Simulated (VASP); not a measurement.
## Mg: molecular dynamics

Aim: follow Mg in time and read averages from the run. The start is a computed cell from the Materials Project.

Calculated with VASP 6.6.1; LDA; plane waves and PAW (Mg), in the first sound run; inputs show where later runs differ.

### Step 1. Set-up

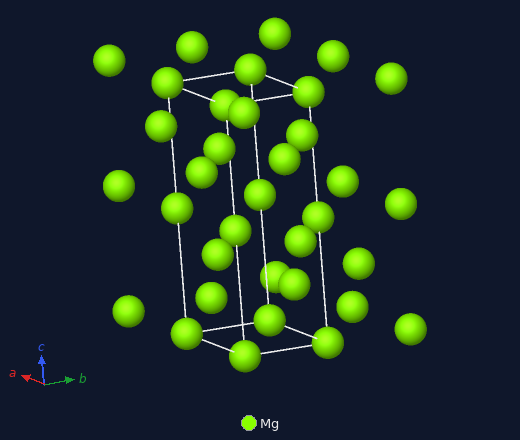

The starting structure, seen from a free direction (magnesium green). 2×2×1 cells are drawn. Some periodic images of atoms are drawn too.

### Step 2. Relax the host

First cell and atoms are relaxed at a raised cutoff, so that later runs start from this functional's own cell.

Contents of INCAR:

```
SYSTEM = Mg
PREC = Accurate
ENCUT = 350
EDIFF = 1E-06
NELM = 120
ISMEAR = 1
SIGMA = 0.15
LREAL = .FALSE.
ALGO = Normal
GGA = CA
NBANDS = 10
LORBIT = 11
LWAVE = .FALSE.
LCHARG = .FALSE.
KPAR = 4
LASPH = .TRUE.
IBRION = 2
NSW = 40
ISIF = 3
EDIFFG = -0.02
POTIM = 0.4
```

Contents of POSCAR:

```
Mg
1.0
    3.1768261656      0.0000000000      0.0000000000
   -1.5884130828      2.7512121628      0.0000000000
    0.0000000000      0.0000000000     10.3188620100
Mg
4
Direct
    0.6666666667      0.3333333333      0.7500000000
    0.0000000000      0.0000000000      0.5000000000
    0.3333333333      0.6666666667      0.2500000000
    0.0000000000      0.0000000000      0.0000000000
```

Contents of KPOINTS:

```
Automatic mesh
0
Gamma
9 9 3
0 0 0
```

PAW data sets: Mg (LDA family, release 64).

On the command line:

```console
$ mpirun -np 4 vasp_std
```

The log of the run:

```text
[banner, memory and clock lines left out]
running    4 mpi-ranks, on    1 nodes
 distrk:  each k-point on    1 cores,    4 groups
 distr:  one band on    1 cores,    1 groups

 POSCAR found type information on POSCAR Mg
 POSCAR found :  1 types and       4 ions
 LDA part: xc-table for (Slater(with rela. corr.)+CA(PZ))
 , standard interpolation
 POSCAR, INCAR and KPOINTS ok, starting setup
 FFT: planning ... GRIDC
 FFT: planning ... GRID_SOFT
 FFT: planning ... GRID
 WAVECAR not read
 entering main loop
       N       E                     dE             d eps       ncg     rms          rms(c)
DAV:   1     0.970837537189E+00    0.97084E+00   -0.20937E+03   480   0.410E+02
DAV:   2    -0.694239344372E+01   -0.79132E+01   -0.75884E+01   626   0.461E+01
DAV:   3    -0.721333250516E+01   -0.27094E+00   -0.25316E+00   694   0.687E+00
DAV:   4    -0.721488482468E+01   -0.15523E-02   -0.15509E-02   616   0.535E-01
DAV:   5    -0.721489128763E+01   -0.64630E-05   -0.64624E-05   604   0.388E-02    0.131E+00
DAV:   6    -0.719167263607E+01    0.23219E-01   -0.16563E-03   570   0.263E-01    0.830E-01
DAV:   7    -0.717334559075E+01    0.18327E-01   -0.55917E-03   518   0.477E-01    0.409E-02
DAV:   8    -0.717331387543E+01    0.31715E-04   -0.59365E-05   684   0.441E-02    0.696E-03
DAV:   9    -0.717331183307E+01    0.20424E-05   -0.15933E-06   518   0.754E-03    0.106E-03
DAV:  10    -0.717331174393E+01    0.89138E-07   -0.45302E-07   356   0.251E-03
   1 F= -.71733117E+01 E0= -.71729980E+01  d E =-.717331E+01
 curvature:   0.00 expect dE= 0.000E+00 dE for cont linesearch  0.000E+00
 trial: gam= 0.00000 g(F)=  0.111E-50 g(S)=  0.275E-01 ort = 0.000E+00 (trialstep = 0.100E+01)
 search vector abs. value=  0.275E-01
 bond charge predicted
       N       E                     dE             d eps       ncg     rms          rms(c)
DAV:   1    -0.719303527266E+01   -0.19723E-01   -0.60796E-02   556   0.135E+00    0.803E-02
DAV:   2    -0.719289642792E+01    0.13884E-03   -0.24153E-04   626   0.106E-01    0.511E-02
DAV:   3    -0.719278180077E+01    0.11463E-03   -0.18156E-05   548   0.226E-02    0.237E-03
DAV:   4    -0.719278140299E+01    0.39778E-06   -0.42265E-07   390   0.384E-03
   2 F= -.71927814E+01 E0= -.71923922E+01  d E =-.194697E-01
 trial-energy change:   -0.019470  1 .order   -0.019324   -0.027466   -0.011181
 step:   1.6312(harm=  1.6866)  dis= 0.00000  next Energy=    -7.196347 (dE=-0.230E-01)
 bond charge predicted
       N       E                     dE             d eps       ncg     rms          rms(c)
DAV:   1    -0.719656311688E+01   -0.37813E-02   -0.24054E-02   560   0.853E-01    0.508E-02
DAV:   2    -0.719650640893E+01    0.56708E-04   -0.94051E-05   626   0.665E-02    0.323E-02
DAV:   3    -0.719646048090E+01    0.45928E-04   -0.69980E-06   532   0.139E-02    0.153E-03
DAV:   4    -0.719646030221E+01    0.17870E-06   -0.20142E-07   368   0.257E-03
   3 F= -.71964603E+01 E0= -.71959777E+01  d E =-.231486E-01
 curvature:  -0.84 expect dE=-0.346E-05 dE for cont linesearch -0.330E-05
 trial: gam=-0.01182 g(F)=  0.211E-51 g(S)=  0.413E-05 ort = 0.329E-03 (trialstep = 0.113E+01)
 search vector abs. value=  0.192E-06
 reached required accuracy - stopping structural energy minimisation
```

Wall time 7 s (4 MPI ranks of Intel Xeon Platinum 8175M at 2.50GHz (Skylake/Cascade Lake), shared host); peak memory 0.55 GiB.

The logs omit lines about the potential files and the build; timing stands in the text.

From OUTCAR (step 2):

```text
ion  position               nearest neighbor table
   1  0.667  0.333  0.750-   2 3.17   4 3.17   2 3.17   4 3.17   2 3.17   4 3.17
   2  0.000  0.000  0.500-   1 3.17   3 3.17   3 3.17   1 3.17   1 3.17   3 3.17
   3  0.333  0.667  0.250-   2 3.17   4 3.17   2 3.17   4 3.17   2 3.17   4 3.17
   4  0.000  0.000  0.000-   1 3.17   3 3.17   3 3.17   1 3.17   1 3.17   3 3.17

  LATTYP: Found a hexagonal cell.
 ALAT       =     3.1768261656
 C/A-ratio  =     3.2481670296

 Subroutine GETGRP returns: Found 24 space group operations
 (whereof 12 operations were pure point group operations)

The static configuration has the point symmetry D_3d.
 The point group associated with its full space group is D_6h.

 Found     24 irreducible k-points:

   k-points           NKPTS =     24   k-points in BZ     NKDIM =     24   number of bands    NBANDS=     10

   dimension x,y,z NGX =    20 NGY =   20 NGZ =   64
   dimension x,y,z NGXF=    40 NGYF=   40 NGZF=  128

   ENCUT  =  350.0 eV  25.72 Ry    5.07 a.u.   4.85  4.85 15.74*2*pi/ulx,y,z

   NELECT =       8.0000    total number of electrons

 k-points in reciprocal lattice and weights: Automatic mesh
   0.00000000  0.00000000  0.00000000       0.004
   0.11111111  0.00000000  0.00000000       0.025
   0.22222222 -0.00000000  0.00000000       0.025
   0.33333333  0.00000000  0.00000000       0.025
   0.44444444 -0.00000000  0.00000000       0.025
   0.11111111  0.11111111  0.00000000       0.025
   0.22222222  0.11111111  0.00000000       0.049
   0.33333333  0.11111111  0.00000000       0.049
   0.44444444  0.11111111  0.00000000       0.025
[...]
0.33333333  0.22222222  0.33333333       0.099
   0.33333333  0.33333333  0.33333333       0.016

 average (electrostatic) potential at core
       1 -38.9362       2 -38.9310       3 -38.9362       4 -38.9310

 E-fermi :   2.6415

 k-point     1 :       0.0000    0.0000    0.0000
  band No.  band energies     occupation
      1      -4.3891      2.00000
      2      -2.9357      2.00000
      3      -2.9324      2.00000
      4       1.0677      2.00000
      5       1.5680      2.00000
      6       8.0540      0.00000
      7       8.0637      0.00000
      8      14.0726      0.00000
      9      14.0739      0.00000
     10      14.1604      0.00000

 k-point     2 :       0.1111    0.0000    0.0000
  band No.  band energies     occupation
      1      -4.1365      2.00000
      2      -2.6871      2.00000
      3      -2.6838      2.00000
      4       1.2963      2.00000
      5       1.8125      2.00000
      6       8.2275      0.00000
      7       8.2563      0.00000
      8      10.9538      0.00000
      9      12.0304      0.00000
     10      12.1092      0.00000

 k-point     3 :       0.2222   -0.0000    0.0000
  band No.  band energies     occupation
      1      -3.3828      2.00000
      2      -1.9455      2.00000
      3      -1.9425      2.00000
      4       1.9824      2.00000
      5       2.5252      1.96681
      6       7.3630      0.00000
      7       8.3153      0.00000
      8       8.6560      0.00000
      9       9.1736      0.00000
     10       9.3837      0.00000

  Total       -0.0128131     -0.0128131     -0.0099607      0.0000000     -0.0000000     -0.0000000
  in kB       -0.2383622     -0.2383622     -0.1852996      0.0000000     -0.0000000     -0.0000000
  external PRESSURE =      -0.2206746 kB  Pullay stress =       0.0000000 kB

  energy-cutoff  :      350.00
  volume of cell :       86.12
      direct lattice vectors                 reciprocal lattice vectors
     3.131954596  0.000000000 -0.000000000     0.319289431  0.184341839 -0.000000000
    -1.565977298  2.712352244  0.000000000    -0.000000000  0.368683678 -0.000000000
     0.000000000  0.000000000 10.138313266     0.000000000  0.000000000  0.098635737

 POSITION                                       TOTAL-FORCE (eV/Angst)
 -----------------------------------------------------------------------------------
      1.56598      0.90412      7.60373         0.000000     -0.000000      0.000000
     -1.56598      2.71235      5.06916         0.000000     -0.000000     -0.000000
     -0.00000      1.80823      2.53458        -0.000000      0.000000     -0.000000
     -1.56598      2.71235      0.00000         0.000000      0.000000     -0.000000
 -----------------------------------------------------------------------------------
    total drift:                               -0.000000      0.000000     -0.000000

  FREE ENERGIE OF THE ION-ELECTRON SYSTEM (eV)
  ---------------------------------------------------
  free  energy   TOTEN  =        -7.1964603022 eV

  energy  without entropy=       -7.1950125581  energy(sigma->0) =       -7.19597772

 reached required accuracy - stopping structural energy minimisation

 total charge
# of ion       s       p       d       tot
------------------------------------------
    1        0.225   0.139   0.014   0.377
    2        0.223   0.141   0.013   0.377
    3        0.225   0.139   0.014   0.377
    4        0.223   0.141   0.013   0.377
--------------------------------------------------
tot          0.895   0.560   0.054   1.509

[... 3 further parts left out ...]
```

CONTCAR:

```
Mg
   1.00000000000000
     3.1319545964496842    0.0000000000000000   -0.0000000000000000
    -1.5659772982248421    2.7123522440088643    0.0000000000000000
     0.0000000000000000    0.0000000000000000   10.1383132655662482
  Mg
     4
Direct
     0.6666666667000030    0.3333333332999970    0.7500000000000000
     0.0000000000000000    1.0000000000000000    0.5000000000000000
     0.3333333332999970    0.6666666667000030    0.2500000000000000
     0.0000000000000000    1.0000000000000000    0.0000000000000000
```

The k-mesh is coarse for a metal. The run keeps the 24 symmetry operations of its start, so it cannot find a distortion of lower symmetry.

Step by step:

| step | energy less that of the first step (eV) | largest force (eV/Å) | pressure (GPa) | volume (Å³) |
| --- | --- | --- | --- | --- |
| 1 | 0.0000 | 0.0000 | -1.72 | 90.19 |
| 2 | -0.0195 | 0.0000 | -0.72 | 87.68 |
| 3 | -0.0231 | 0.0000 | -0.02 | 86.12 |

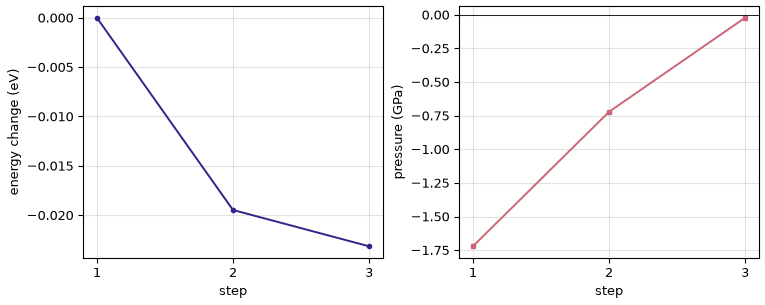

Energy and pressure along the relaxation.

```
conventional cell, symmetrised  before   after  change
                         a (Å)   3.177   3.132  -1.4 %
                         b (Å)   3.177   3.132  -1.4 %
                         c (Å)  10.319  10.138  -1.7 %
              volume (Å³/atom)   22.55   21.53  -4.5 %
```

The relaxed structure:

```cif
data_structure
_symmetry_space_group_name_H-M 'P 1'
_symmetry_Int_Tables_number 1
_cell_length_a 3.1320
_cell_length_b 3.1320
_cell_length_c 10.1383
_cell_angle_alpha 90.000
_cell_angle_beta 90.000
_cell_angle_gamma 120.000
_cell_volume 86.12
loop_
_atom_site_label
_atom_site_type_symbol
_atom_site_fract_x
_atom_site_fract_y
_atom_site_fract_z
_atom_site_occupancy
Mg1 Mg 0.66667 0.33333 0.75000 1
Mg2 Mg 0.00000 0.00000 0.50000 1
Mg3 Mg 0.33333 0.66667 0.25000 1
Mg4 Mg 0.00000 0.00000 0.00000 1
```

Numbers from this step:

```yaml
electronic_cycles: 18
electrons: 8
free_energy_toten: -7.196 eV
energy_at_zero_smearing: -7.196 eV
fermi_energy: 2.642 eV
metallic: yes
```

The run ended after 3 ionic steps, 0.023 eV below its first step, once forces and stress met EDIFFG = -0.02.

(Part 1 of 3 ends here.)

[Lines on the potential files, build, host, timing and source positions are cut from VASP's logs without a mark.]

[Logs are printed without paths, hosts, clocks, repeated set-up lines and the standing remarks that a program may print on its own settings, such as how far it seeks lower states.]

[Hosts, paths, dates, database ids (printed as entryN), source tags and the programs' standing remarks are cut or masked in the printed files.]

[Runs that stopped without an error message from VASP are left out.]
